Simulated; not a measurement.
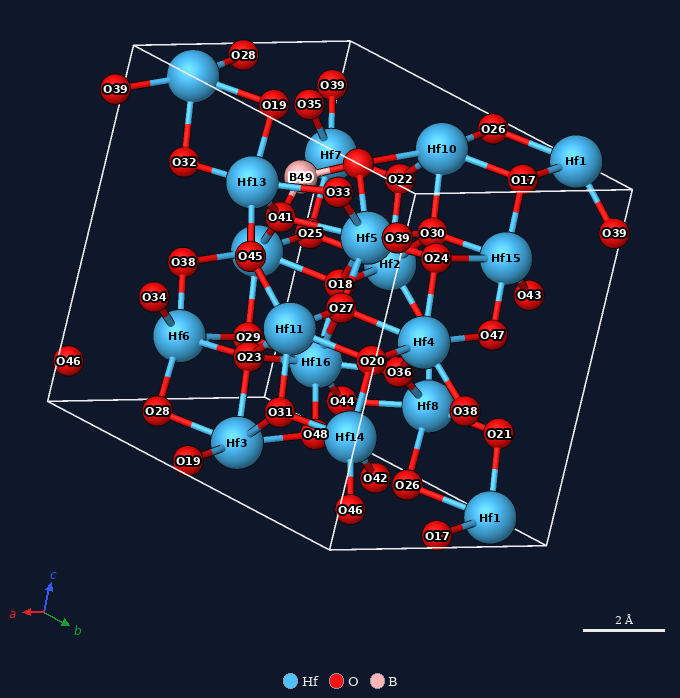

Figure 1. The structure (ball-and-stick view of the cell of the calculation, seen at an oblique angle; atoms are numbered from 1 in the order of the input). An atom can appear more than once, as a periodic image.

Hf16BO32: single-point calculation (part 1 of 2)

- system: Hf16BO32 (defect cell, 49 atoms in the cell)
- method: DFT PBE, scalar-relativistic, plane waves, PAW, spin-polarised

The structure derives from an entry of the Crystallography Open Database. Figures and captions count atoms from 1; the log counts them from 0 in places.

**Output**
```
Warning: the band count 324 (scf.n_extra_bands) hosts the net moment |M| = 0.3200 μB (N_el = 611) but caps the reachable moment at 2·n_bands − N_el = 37.0000 μB, below the 367 bands that the automatic rule leaves for it — a moment growing past the seed, or the majority channel's smearing tail, pins there with fewer empty majority states than that count leaves; raise or omit scf.n_extra_bands unless the cap is intended
Warning: checkpoint.read: spin seed differs: saved 9d17ed9b760e…, current 5e824481d2f8…; the loaded state replaces the seed-built initial guess (but the starting_ns of a DFT+U solve that opens without the state's occupation matrices), so the run may converge into the producing seed's basin, or, where the symmetry group that follows from this deck's starting moments and starting_ns does not hold the saved magnetisation, lose that magnetisation at its first build. Where atoms have moved since the state was saved, this difference can also decide whether moments are moved with them. A self-consistent run of this deck without the state starts from its starting moments and, under a DFT+U term, its starting_ns
scf.n_extra_bands = 18 over 306 filled bands (N_el = 611.0): the run solves 324 bands
Engine: dft, aarch64-unknown-linux-gnu
Pseudopotentials: kind: paw
Pseudopotential: Hf, paw, valence charge 26, recommended cutoff 420 eV (normal), Hf.paw
Pseudopotential: O, paw, valence charge 6, recommended cutoff 420 eV (normal), O.paw
Pseudopotential: B, paw, valence charge 3, recommended cutoff 420 eV (normal), B.paw
Functional definition: PBE
  parameter kappa = 0.804
  parameter beta = 0.06672455060314922
  exchange = pbe_x(kappa = kappa, mu = beta*pi^2/3)
  correlation = pbe_c(beta = beta)
Crystal: 49 atoms, lattice volume = 553.513 Å³
Basis set: ecut = 420 eV, 10821 PW (Γ), exchange–correlation on 120×120×128 points (8 copies of the dense FFT grid, shifted against one another)
Bands: 324, of which v1, the nominal top of the filled ones, is band 306 counted from 1 (305 counted from 0)
Symmetry: 1 space group operations
Space group: P1 (ITA 1), of the structure as read, at distance tolerance 8.2e-5 Å
Magnetic group: BNS 1.1 (UNI 1), of the structure as read, at distance tolerance 8.2e-5 Å
k-points: 8
Non-local potential: Hf, projectors of the file, l = 0: 3, l = 1: 2, l = 2: 2, l = 3: 3
Non-local potential: O, projectors of the file, l = 0: 2, l = 1: 2, l = 2: 1
Non-local potential: B, projectors of the file, l = 0: 2, l = 1: 2, l = 2: 1
PAW form: soft (Blöchl's): semilocal exchange-correlation on the pseudo side does not see the compensation charge
PAW one-centre angular grid: Hf, 590 points (default); XC on 64 Gauss nodes
PAW one-centre angular grid: O, 110 points (default); XC on 64 Gauss nodes
PAW one-centre angular grid: B, 110 points (default); XC on 64 Gauss nodes
Initial density: read from a saved state, or passed on in memory by an earlier SCF of this step, an earlier step, the calling program or the single point that the run made first
Stability of the state it starts from, as read at its close in the collinear treatment: not read negative (Ritz values of 1 − χ₀K, real part plus size of imaginary part, from 1.0 to 1.1, by its mixing steps under no symmetry); its run was given moments
Starting moments: Σ|m| = 0.32 μB on 9 of 49 sites; this step starts from the density that it was given
Initial wavefunctions: pseudopotential atomic-orbital guess
Functional: x = pbe(κ = 0.804, μ = 0.2195149727645171), c = pbe(β = 0.06672455060314922)
iter 1 solved again at ethr=3.48e-8 eV; its pass at ethr=3.10e-3 eV (dr2=2.13e-4 eV) is discarded
SCF iter   1: F=—  HF=-269937.805549 eV  |F-HF|=—  |Δ(HF+E_count)|=         —  Δρ=1.20e-6 (↑1.20e-6 ↓1.18e-6)  dr2=3.83e-8  dr2_m=2.54e-10  M=1.000 μB ∫|m|=1.062 μB  β_m=0.30  ethr=3.48e-8  ⟨swp⟩=4.0  Hψ=34675  notcnv=0
preconditioner: auto → Resta (q_TF=auto, 2.774 Å⁻¹)  ε∞=6.2  [insulator: Δε(μ)=0.663 eV  Ē_g=16.577 eV  σ=0.050 eV  W_gap=1.00  n_scr=206 (ndim 8)  ℏωp=38.0 eV  f_vac=0.068  D(μ)=0.00/eV (n_scr^D=0)  ε∞_Penn≈6.2]
spin=Collinear: Resta preconditioning applied to the charge; magnetization (m = ρ↑ − ρ↓) channel mixes plain (no charge-response kernel on spin).
SCF iter   2: F=—  HF=-269937.804829 eV  |F-HF|=—  |Δ(HF+E_count)|=   7.19e-4  Δρ=7.21e-7 (↑7.21e-7 ↓7.17e-7)  dr2=1.68e-8  dr2_m=1.17e-10  M=1.000 μB ∫|m|=1.062 μB  β_m=0.39  ethr=6.26e-12  ⟨swp⟩=8.7  Hψ=24923  notcnv=0
SCF iter   3: F=-269937.804829 eV  HF=-269937.804829 eV  |F-HF|=3.90e-9  |Δ(HF+E_count)|=   5.36e-9  Δρ=4.54e-7 (↑4.52e-7 ↓4.54e-7)  dr2=7.55e-9  dr2_m=3.08e-11  M=1.000 μB ∫|m|=1.062 μB  ethr=2.74e-12  ⟨swp⟩=2.0  Hψ=13512  notcnv=0
SCF 1 converged in 3 iterations: F = -269937.804829 eV  dr2 = 7.55e-9
  greatest PAW one-centre occupation: 0.999 electrons in one spin orbital (limit 2), on the Hf atom at site 10 (counted from 0), in its partial waves of l = 0
NSCF: frozen V_eff on 8 k-points
SCF converged after 3 iterations
Magnetization: 1.0000 μB (306.0000 up, 305.0000 down)
Absolute magnetization: 1.0702 μB (∫|ρ↑−ρ↓|, with the PAW one-centre terms)
Spin contamination: 0.0035 ħ² per cell (⟨S²⟩ above its minimum at these occupations)
Per-site moments (μB) at R_I (Å): [(0.0005270935410273897, 0.841946682536874), (0.0015559350829691823, 0.8411206581779561), (0.04478763934938618, 0.8715318974667567), (0.00031601122436993007, 0.8364013621315819), (0.0007102512733418256, 0.8516054679942033), (0.0017173856240141133, 0.8377551853586), (0.001468235682268549, 0.8393046210756616), (0.0035912873173206228, 0.8359661234292863), (0.07672167363073122, 0.8457419780449967), (0.002237409551294077, 0.8333592992367271), (0.0005302525544854013, 0.837125711334573), (0.0011745403774634793, 0.8404569918241149), (0.007361264530801991, 0.8362758790619733), (0.003224060770484719, 0.8397015155037835), (0.004713335737595451, 0.8392403814438523), (0.0024219799560678103, 0.8374996436089013), (0.0001760990236127331, 0.8817114942956922), (0.010397230331016662, 0.8875263882024467), (0.017496679242927058, 0.861739635661439), (-3.6060612272495884e-5, 0.8734630262090842), (0.0035340540327457324, 0.8780577686334773), (0.0003431741927142836, 0.888364272296016), (0.0038550855343257593, 0.8688714869618125), (0.0011078851048318815, 0.8516054679942033), (0.019767962949215952, 0.8733971729076864), (0.0008861545493281785, 0.8658478688405304), (0.0002930390131441634, 0.862751232072488), (0.003774057492538943, 0.878070449005931), (0.004645897120837859, 0.8776969061820485), (0.0009458361706536963, 0.8908337292655194), (0.002035725616915447, 0.882080394932094), (0.00038319023258435135, 0.8702031161181902), (0.00025009840089089603, 0.8477637260094414), (0.00038085978827622294, 0.8411206581779561), (-0.003306836810430715, 0.8393046210756616), (0.0008065796870410926, 0.837408983487412), (0.0217851566714394, 0.6218194948559145), (0.0015213767207817815, 0.8364013621315819), (0.00027154986926955786, 0.841946682536874), (0.00022459776790977433, 0.8359661234292863), (0.023759933764230034, 0.6059816168705026), (0.0007250304061317637, 0.8333592992367271), (0.0006823340362423931, 0.837125711334573), (0.0005818771082861127, 0.8374996436089013), (0.0008127358579592995, 0.8362758790619733), (0.000281972702906576, 0.8452882550827839), (-0.002571277440401341, 0.8392403814438523), (0.000640217196970776, 0.8457183533087587), (0.10491719765222811, 0.6059816168705026)]
Free energy (F): -269937.804829 eV
Harris-Foulkes:  -269937.804829 eV  (|F-HF|=3.90e-9)
Internal energy: -269937.804829 eV  (E = F + TS)
E sigma→0 (E₀):  -269937.804829 eV
Fermi energy:    17.631639 eV
--- Per-component energies (eV) ---
  E_band       = 186.826892
  E_kinetic    = 12430.055480
  E_local      = -97893.988862  (includes V_loc(G=0)·N_el)
  E_nonlocal   = -18335.393930
  E_hartree    = 44834.002013
  E_xc         = -7203.271801
  E_vxc        = -7323.873592  (∫ρ·V_xc dr)
  E_paw        = -115979.865679  (= ΣΔE_a)
  E_vpaw       = 21641.933051  (= ΣTr[D̂ρ^β])
  E_aug_tail   = 0.079626  (compensation charges beyond the density's cutoff)
  E_ewald      = -87789.421677
  E_smearing   = -0.000000  (= −TS)
  E_closure    = 0.000000  (closes the sum)
  Σ components = -269937.804829   (vs F -269937.804829, Δ=0.00e0)
--- Forces (eV/Å), atoms counted from 1 ---
  atom   1  Hf     0.00481065     0.00137086     0.00194259
  atom   2  Hf     0.00534034    -0.01140130    -0.00339095
  atom   3  Hf     0.00160421    -0.00165949    -0.01107600
  atom   4  Hf     0.00617179    -0.00520763     0.00469347
  atom   5  Hf    -0.00485378     0.01138764     0.00021221
  atom   6  Hf     0.00632890     0.00055860     0.00366185
  atom   7  Hf    -0.01539139     0.00939839     0.00122149
  atom   8  Hf    -0.01120851     0.00207456    -0.01044579
  atom   9  Hf    -0.00580604    -0.01800036    -0.00574379
  atom  10  Hf    -0.00710453    -0.00607904    -0.00074938
  atom  11  Hf     0.00337750     0.00114379     0.00034147
  atom  12  Hf    -0.00677312    -0.00474655    -0.00061466
  atom  13  Hf    -0.00476018     0.00255004    -0.00042198
  atom  14  Hf    -0.00415437     0.00057556     0.00288502
  atom  15  Hf    -0.00752346     0.00354156     0.01475498
  atom  16  Hf     0.01013840    -0.00149542    -0.01565308
  atom  17  O     -0.00003173     0.00068309    -0.00453814
  atom  18  O     -0.00841680     0.00462321     0.00019827
  atom  19  O      0.00187086     0.00292820     0.00615519
  atom  20  O      0.00378746    -0.00422337    -0.00699425
  atom  21  O      0.00663334     0.00209757    -0.00409786
  atom  22  O     -0.00079460     0.00847009    -0.00029334
  atom  23  O     -0.00738903     0.00034840     0.00967379
  atom  24  O     -0.00716883    -0.01132159    -0.00952163
  atom  25  O     -0.00251829     0.00880182    -0.00037459
  atom  26  O      0.00212685    -0.00032214     0.01045418
  atom  27  O     -0.00378558    -0.00205038     0.00316250
  atom  28  O      0.00071765     0.00080647    -0.01773031
  atom  29  O     -0.00090548     0.00020097     0.00442327
  atom  30  O      0.00174198     0.00349590     0.00110000
  atom  31  O      0.00102965    -0.00623896    -0.00291280
  atom  32  O      0.00061532    -0.00770644     0.01107771
  atom  33  O     -0.00062610    -0.00004469    -0.00072923
  atom  34  O      0.00036103     0.00109315     0.00509082
  atom  35  O      0.01534124    -0.00989589    -0.00094920
  atom  36  O      0.00326493    -0.00249854     0.00071148
  atom  37  O     -0.00138808     0.00405044     0.01301948
  atom  38  O     -0.00256601     0.00727619    -0.00162268
  atom  39  O     -0.00046548    -0.00609878     0.00618755
  atom  40  O      0.00523215     0.00446433     0.00201111
  atom  41  O      0.00698134     0.01987684    -0.00181555
  atom  42  O     -0.00332192     0.00185402     0.00273542
  atom  43  O      0.00025129     0.00376149    -0.00132829
  atom  44  O     -0.00087410    -0.00141449     0.00423113
  atom  45  O      0.00216628    -0.00284142    -0.00421808
  atom  46  O      0.00044486     0.00196260    -0.00506296
  atom  47  O      0.00765239     0.00284955     0.00615404
  atom  48  O      0.00210123     0.00173196     0.00544300
  atom  49  B      0.00774405    -0.01075222    -0.01125207
  max |Σ_I F_I| component: 2.14e-5 eV/Å
--- Band table (eV; the first three rows and the last of 16) ---
  k-point 0 ↑: bands = ["-46.2681", "-46.1236", "-46.1143", "-46.0737", "-46.0276", "-45.9990", "-45.9866", "-45.9840", "-45.9525", "-45.9403", ... 114 levels left out ..., "4.0986", "4.1076", "4.1129", "4.1168", "4.1223", "4.1292", "4.1307", "4.1316", "4.1337", "4.1376", "4.1391", "4.1413", "4.1456", "4.1463", "4.1490", "4.1500", "4.1531", "4.1552", "4.1581", "4.1595", "4.1621", "4.1682", "4.1735", "4.1764", "4.1797", "4.1831", "4.1838", "4.1850", "4.1893",
      "4.1910", "4.1943", "4.1966", "4.1978", "4.2012", "4.2047", "4.2066", "4.2084", "4.2104", "4.2152", "4.2172", "4.2212", "4.2247", "4.2263", "4.2299", "4.2332", "4.2348", "4.2391", "4.2417", "4.2440", "4.2459", "4.2488", "4.2506", "4.2522", "4.2550", "4.2563", "4.2583", "4.2601", "4.2608", "4.2634", "4.2663", "4.2708", "4.2735", "4.2762", "4.2787", "4.2867", "4.2898", "4.2920", "4.2961", "4.3058",
      "4.3139", "4.4209", "4.4247", "4.4610", "4.4694", "4.4869", "4.5038", "4.5104", "4.5384", "4.5406", "4.5869", "4.5938", "4.6139", "4.6348", "4.6431", "7.6254", "8.5447", "8.7119", "9.0571", "9.3571", "9.4329", "9.5321", "9.6053", "9.6528", "9.7126", "9.7473", "9.7795", "9.8112", "9.8698", "9.9040", "9.9505", "9.9992", "10.0120", "10.0949", "10.1572", "10.2040", "10.2391", "10.2963", "10.3504", "10.3781",
      "10.4633", "10.5051", "10.5175", "10.5804", "10.6106", "10.6942", "10.7170", "10.7861", "10.8525", "10.9618", "11.0948", "11.0997", "11.1912", "11.2310", "11.3177", "11.3642", "11.4192", "11.4396", "11.4782", "11.5235", "11.5999", "11.6045", "11.6756", "11.7022", "11.7440", "11.8308", "11.9679", "12.0628", "12.0766", "12.1561", "12.2319", "12.2641", "12.3342", "12.3617", "12.3721", "12.4075", "12.4907", "12.5072", "12.5143", "12.6044",
      "12.6227", "12.6635", "12.7109", "12.7397", "12.7555", "12.8124", "12.8953", "12.9214", "12.9752", "12.9853", "13.0799", "13.1100", "13.1424", "13.2152", "13.2287", "13.2770", "13.3020", "13.3418", "13.3865", "13.4612", "13.4995", "13.5247", "13.5904", "13.6731", "13.7525", "13.7894", "13.7938", "13.8488", "13.9018", "14.0904", "14.2676", "16.1494", "17.2341", "18.6895", "18.8346", "18.9506", "19.0514", "19.1675", "19.2930", "19.3166",
      "19.4196", "19.5223", "19.5739", "19.5836", "19.6841", "19.7273", "19.8137", "19.8628", "19.9599", "20.0404", "20.1137"]
```

A run of the calculation behind this (49 atoms in its input, 3 SCF iterations) took 6.9 min on 4 threads of Arm Neoverse V1, with a peak memory of 5.4 GiB. The command was `dft run input.yaml --threads 4 --pin off --max-ram 10240MiB --backend cpu --events-out ev --progress --plain --runs-dir out`. The machine was shared with other jobs. The program was a development build.
